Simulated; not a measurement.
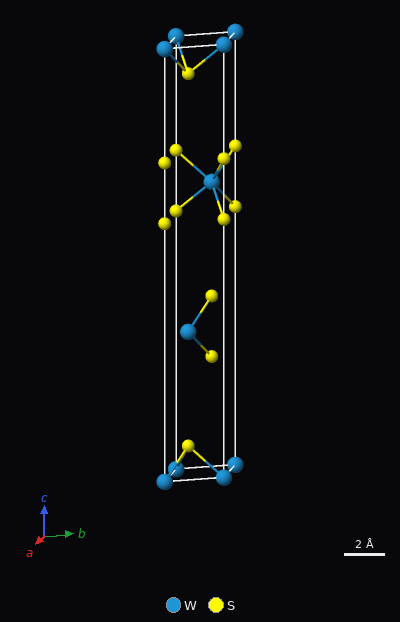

Figure 1. The structure (ball-and-stick view of the cell of the calculation, seen slightly off an axis). Near neighbours in the crystal (not all of them lie inside the picture): W has 6 S at 2.42 Å; S has 3 W at 2.42 Å.

# Run report: WS2, single-point calculation

- system: WS2 (9 atoms in the cell)
- method: DFT, PBE, plane waves, PAW, Ueff = 4 eV on W d, no spin polarisation

The structure derives from a Materials Project entry.

Input file:
```yaml
crystal:
  lattice:
    - [3.18774733, 0.0, 0.0]
    - [-1.593873665, 2.7606701687, 0.0]
    - [0.0, 0.0, 22.4233467735]
  atoms:
    - { symbol: W, position: [0.6666666667, 0.3333333333, 0.3326558842] }
    - { symbol: W, position: [0.3333333333, 0.6666666667, 0.6659892176] }
    - { symbol: W, position: [0.0, 0.0, 0.9993225509] }
    - { symbol: S, position: [0.3333333333, 0.6666666667, 0.2625923921] }
    - { symbol: S, position: [0.6666666667, 0.3333333333, 0.0693850569] }
    - { symbol: S, position: [0.0, 0.0, 0.5959257254] }
    - { symbol: S, position: [0.3333333333, 0.6666666667, 0.4027183903] }
    - { symbol: S, position: [0.6666666667, 0.3333333333, 0.9292590587] }
    - { symbol: S, position: [0.0, 0.0, 0.7360517236] }
basis:
  ecutwfc: 420
kpoints:
  mp_grid: { grid: [12, 12, 2] }
hamiltonian:
  xc: pbe
  hubbard: { sites: [{ species: W, l: d, u_eff: 4.0 }], double_counting: fll }
scf:
  occupations: { method: gaussian, width: 0.02 }
output:
  forces: true
  eigenvalues: true
  stress: true
```

Run as:
```bash
dft run input.yaml --threads 1 --pin off --max-ram 2560MiB --backend cpu --events-out ev --progress --plain --runs-dir out
```

Output:
```
W: projections on atomic orbitals take those of the free atom [Kr 4d10 4f14] 5s2 5p6 5d4 6s2, of charge +0.00 (hamiltonian.pseudopotentials.projection_atoms); the dataset's partial waves leave at most 6.5e-5 of an orbital's norm unspanned inside its sphere
S: projections on atomic orbitals take those of the free atom [Ne] 3s2 3p4, of charge +0.00 (hamiltonian.pseudopotentials.projection_atoms); the dataset's partial waves leave at most 1.6e-7 of an orbital's norm unspanned inside its sphere
Engine: dft, x86_64-unknown-linux-gnu
Pseudopotentials: kind: paw
Pseudopotential: W, paw, valence charge 14, recommended cutoff 420 eV (normal), W.paw
Pseudopotential: S, paw, valence charge 6, recommended cutoff 420 eV (normal), S.paw
Functional definition: PBE
  parameter kappa = 0.804
  parameter beta = 0.06672455060314922
  exchange = pbe_x(kappa = kappa, mu = beta*pi^2/3)
  correlation = pbe_c(beta = beta)
Crystal: 9 atoms, lattice volume = 197.333 Å³
Basis set: ecut = 420 eV, 3891 PW (Γ), exchange–correlation on 48×48×300 points (8 copies of the dense FFT grid, shifted against one another)
Bands: 48, of which v1, the nominal top of the filled ones, is band 39 counted from 1 (38 counted from 0)
Symmetry: 18 space group operations
Space group: R3m (ITA 160), of the structure as read, at distance tolerance 5.8e-5 Å
k-points: 38 of 288 (time reversal used)
Non-local potential: W, projectors of the file, l = 0: 3, l = 1: 2, l = 2: 2, l = 3: 1
Non-local potential: S, projectors of the file, l = 0: 2, l = 1: 2, l = 2: 2
PAW form: soft (Blöchl's): semilocal exchange-correlation on the pseudo side does not see the compensation charge
PAW one-centre angular grid: W, 590 points (default); XC on 64 Gauss nodes
PAW one-centre angular grid: S, 110 points (default); XC on 64 Gauss nodes
Initial density: superposition of atomic densities (chi_scale 0.1, normalization cell, long waves of neutral atoms under a Hubbard term (reshape's long-wave potential 0.07 eV rms, cloud 2.67 Å wide))
Initial wavefunctions: pseudopotential atomic-orbital guess
Functional: x = pbe(κ = 0.804, μ = 0.2195149727645171), c = pbe(β = 0.06672455060314922)
SCF iter   1: F=—  HF=-36560.026290 eV  |F-HF|=—  |Δ(HF+E_count)|=         —  Δρ=4.09e-2  dr2=3.84e0  ethr=3.10e-3  ⟨swp⟩=8.0  Hψ=8281  notcnv=0
preconditioner: auto → Resta (q_TF=auto, 2.337 Å⁻¹)  ε∞=6.1  [insulator: Δε(μ)=1.447 eV  Ē_g=8.613 eV  σ=0.020 eV  W_gap=1.00  n_scr=34 (ndim 8)  ℏωp=19.4 eV  f_vac=0.169  D(μ)=0.00/eV (n_scr^D=0)  ε∞_Penn≈6.1]
SCF iter   2: F=—  HF=-36559.536231 eV  |F-HF|=—  |Δ(HF+E_count)|=   4.90e-1  Δρ=2.00e-2  dr2=1.50e0  ethr=3.10e-3  ⟨swp⟩=2.1  Hψ=3095  notcnv=0  defer=103
SCF iter   3: F=—  HF=-36559.471055 eV  |F-HF|=—  |Δ(HF+E_count)|=   6.52e-2  Δρ=7.86e-3  dr2=1.50e-1  ethr=1.93e-3  ⟨swp⟩=2.4  Hψ=2832  notcnv=0  defer=103
SCF iter   4: F=—  HF=-36559.450943 eV  |F-HF|=—  |Δ(HF+E_count)|=   2.01e-2  Δρ=2.05e-3  dr2=1.88e-2  ethr=1.92e-4  ⟨swp⟩=2.3  Hψ=2921  notcnv=0  defer=100
SCF iter   5: F=—  HF=-36559.454272 eV  |F-HF|=—  |Δ(HF+E_count)|=   3.33e-3  Δρ=6.54e-4  dr2=1.84e-3  ethr=2.41e-5  ⟨swp⟩=2.2  Hψ=2884  notcnv=0  defer=100
SCF iter   6: F=—  HF=-36559.455519 eV  |F-HF|=—  |Δ(HF+E_count)|=   1.25e-3  Δρ=2.49e-4  dr2=2.90e-4  ethr=2.35e-6  ⟨swp⟩=2.0  Hψ=2842  notcnv=0  defer=100
SCF iter   7: F=—  HF=-36559.455659 eV  |F-HF|=—  |Δ(HF+E_count)|=   1.40e-4  Δρ=4.19e-5  dr2=6.64e-6  ethr=3.71e-7  ⟨swp⟩=2.0  Hψ=2517  notcnv=0  defer=100
SCF iter   8: F=—  HF=-36559.455535 eV  |F-HF|=—  |Δ(HF+E_count)|=   1.24e-4  Δρ=1.33e-5  dr2=6.24e-7  ethr=8.51e-9  ⟨swp⟩=2.1  Hψ=2838  notcnv=0  defer=100
SCF iter   9: F=-36559.455536 eV  HF=-36559.455536 eV  |F-HF|=1.81e-8  |Δ(HF+E_count)|=   5.96e-7  Δρ=2.46e-6  dr2=1.56e-8  ethr=1.28e-10  ⟨swp⟩=12.6  Hψ=9151  notcnv=0
SCF 1 converged in 9 iterations: F = -36559.455536 eV  dr2 = 1.56e-8
  greatest PAW one-centre occupation: 1.000 electrons in one spin orbital (limit 2), on the W atom at site 2 (counted from 0), in its partial waves of l = 0
```

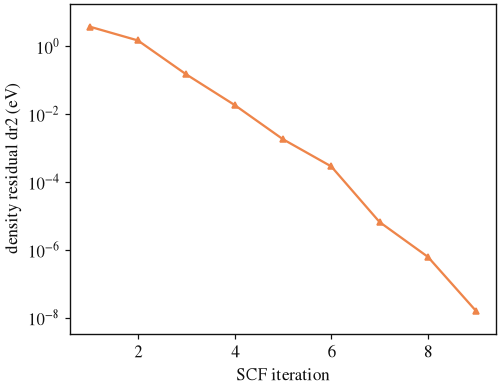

Figure 2. Convergence of the self-consistent field: density residual dr2 against the SCF iteration. The residual falls at every step.

```
SCF converged after 9 iterations
Free energy (F): -36559.455536 eV
Harris-Foulkes:  -36559.455536 eV  (|F-HF|=1.81e-8)
Internal energy: -36559.455536 eV  (E = F + TS)
E sigma→0 (E₀):  -36559.455536 eV
Fermi energy:    8.632277 eV
--- Per-component energies (eV) ---
  E_band       = -807.042488
  E_kinetic    = 1995.058579
  E_local      = -8223.922818  (includes V_loc(G=0)·N_el)
  E_nonlocal   = 171.745409
  E_hartree    = 3448.975878
  E_xc         = -1385.033448
  E_vxc        = -1243.091785  (∫ρ·V_xc dr)
  E_hubbard    = 14.824144  (on-site DFT+U / exact-exchange correction)
  E_vhub       = 0.176890  (the Hubbard potential's part of the band-sum identity)
  E_paw        = -29289.103652  (= ΣΔE_a)
  E_vpaw       = -404.953057  (= ΣTr[D̂ρ^β])
  E_aug_tail   = -0.000177  (compensation charges beyond the density's cutoff)
  E_ewald      = -3291.999450
  E_smearing   = -0.000000  (= −TS)
  E_closure    = -0.000000  (closes the sum)
  Σ components = -36559.455536   (vs F -36559.455536, Δ=0.00e0)
--- Forces (eV/Å), atoms counted from 1 ---
  atom   1  W      0.00000000    -0.00000000    -0.00011258
  atom   2  W      0.00000000    -0.00000000    -0.00011258
  atom   3  W     -0.00000000    -0.00000000    -0.00011258
  atom   4  S     -0.00000000    -0.00000000    -0.02191408
  atom   5  S      0.00000000    -0.00000000     0.02202613
  atom   6  S      0.00000000    -0.00000000    -0.02191408
  atom   7  S      0.00000000    -0.00000000     0.02202613
  atom   8  S      0.00000000     0.00000000    -0.02191408
  atom   9  S      0.00000000    -0.00000000     0.02202613
  max |Σ_I F_I| component: 1.58e-6 eV/Å
--- Stress (GPa, compression-positive) ---
        0.353862      -0.000000       0.000000
        0.000000       0.353862      -0.000000
        0.000000       0.000000       0.169779
  P = ⅓ Tr σ = 0.2925 GPa (2.925 kbar)
--- Band table (eV; the first three rows and the last of 38) ---
  k-point 0: bands = ["-66.1354", "-66.1354", "-66.1354", "-30.3794", "-30.3794", "-30.3794", "-30.2667", "-30.2667", "-30.2667", "-30.2667", "-30.2667", "-30.2667", "-6.8394", "-6.8287", "-6.8287", "-5.2089", "-5.2089", "-5.1857", "1.3966", "1.5007", "1.5007", "5.0103", "5.0103", "5.0103", "5.0103", "5.0108", "5.0108", "5.6596", "5.6596", "6.0798", "6.3915", "6.3915", "6.3927", "6.3927", "6.3927", "6.3927", "7.4657", "7.7764", "7.7764", "10.8696", "10.8696", "10.8732", "10.8732", "10.8733", "10.8733", "10.8933", "10.8933", "10.8933"]
  k-point 1: bands = ["-66.1354", "-66.1354", "-66.1354", "-30.3794", "-30.3794", "-30.3794", "-30.2667", "-30.2667", "-30.2667", "-30.2667", "-30.2667", "-30.2667", "-6.8359", "-6.8359", "-6.8251", "-5.2167", "-5.1934", "-5.1934", "1.4305", "1.4305", "1.5372", "5.0102", "5.0102", "5.0106", "5.0106", "5.0106", "5.0106", "5.5424", "5.9231", "5.9231", "6.3919", "6.3919", "6.3919", "6.3919", "6.3931", "6.3931", "7.5872", "7.5872", "7.8544", "10.8707", "10.8707", "10.8707", "10.8707", "10.8748", "10.8748", "10.8910", "10.8911", "10.8972"]
  k-point 2: bands = ["-66.1342", "-66.1342", "-66.1341", "-30.3754", "-30.3754", "-30.3754", "-30.2892", "-30.2891", "-30.2891", "-30.2719", "-30.2719", "-30.2719", "-6.7261", "-6.7154", "-6.7154", "-5.1625", "-5.1625", "-5.1402", "1.5361", "1.6401", "1.6401", "4.7164", "4.7170", "4.7173", "5.1225", "5.1230", "5.1233", "5.3581", "5.3581", "5.6030", "6.2130", "6.2136", "6.2148", "6.4855", "6.4875", "6.6415", "7.4354", "7.6970", "7.6974", "10.5636", "10.6483", "10.6546", "10.7829", "10.7856", "10.7869", "10.7931", "10.7962", "10.8020"]
  k-point 37: bands = ["-66.1164", "-66.1164", "-66.1164", "-30.5097", "-30.5097", "-30.5097", "-30.4777", "-30.4777", "-30.4777", "-30.3117", "-30.3117", "-30.3117", "-4.4237", "-4.4237", "-4.4237", "-4.2527", "-4.2527", "-4.2527", "2.2769", "2.2769", "2.2769", "2.5213", "2.5213", "2.5213", "3.4203", "3.4203", "3.4203", "4.0081", "4.0081", "4.0081", "4.6745", "4.6745", "4.6745", "5.5866", "5.5866", "5.5866", "7.8362", "7.8362", "7.8362", "9.4108", "9.4108", "9.4108", "11.3240", "11.3240", "11.3240", "11.8530", "11.8530", "11.8530"]
Occupation matrices written to [file]
```

Key numbers:

| quantity | value |
| --- | --- |
| outcome | converged |
| space group (tolerance 0.01 Å) | R3m (160) |
| electrons treated | 78 |
| free energy | −36559.4555 eV |
| Fermi energy | 8.632 eV |
| gap on the k-point mesh | 1.56 eV |
| pressure | 0.29 GPa |
| largest force (length of the vector) | 0.022 eV/Å |
| hardware | 1 thread of AMD EPYC 7571, 32 GiB of memory available, shared host |
| wall time | 81 s |
| peak memory | 0.78 GiB |

Notes:

Settings chosen away from the usual ones: hamiltonian.hubbard set to {"sites": [{"species": "W", "l": "d", "u_eff": 4.0}], "double_counting": "fll"}. Spin–orbit coupling is left out, which matters for W.
